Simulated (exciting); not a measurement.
# X-ray absorption near the O K edge of MgO₂ from the Bethe–Salpeter equation

MgO₂, cubic, space group Pa3̄ (No. 205), a = 4.829 Å. The all-electron program exciting solved the Bethe–Salpeter equation for the O K edge on LDA bands, with 38 empty bands on 3 × 3 × 3 k-points and a Lorentzian half width of 0.45 eV. The curves differ in how much of the interaction between the excited electron and the core hole they keep.

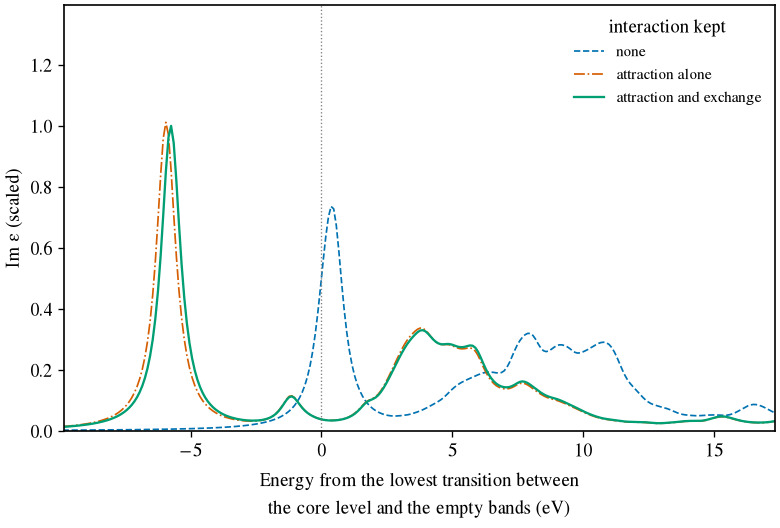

In the range drawn the curve without any interaction is highest at 0.4 eV, the one with the full interaction at −5.8 eV. Of the absorption drawn, the part below 3 eV rises from 34 to 51 %: the attraction between the electron and the hole moves weight down. The maxima at −5.8 and −1.1 eV lie under the onset: there the electron is bound to the core hole. On 27 k-points such energies aren't converged. Small wiggles at higher energy come partly from the coarse mesh. The cell is a computed one, so distances may differ a little from measured ones.

Measured cost of this study's runs, whether or not they are used above (exciting, LDA, LAPW, MgO2, 12 atoms, k-mesh 3×3×3), on shared hosts:

| run | empty bands | hardware | runs | wall time |
| --- | --- | --- | --- | --- |
| SCF | – | 2 MPI ranks of Arm Neoverse V2 | 2 | 2.4 to 2.9 min each |
| core-level BSE | 38 | 2 MPI ranks of Arm Neoverse V2 | 1 | 35 min |
| independent-particle core spectrum, from stored matrix elements | 38 | 2 threads of Arm Neoverse V2 | 1 | 1.5 s |
| core-level BSE without exchange, from stored matrix elements | 38 | 2 threads of Arm Neoverse V2 | 1 | 7.5 s |

Each time is that of one step. Some steps read the files of earlier runs, which need not all be listed here.
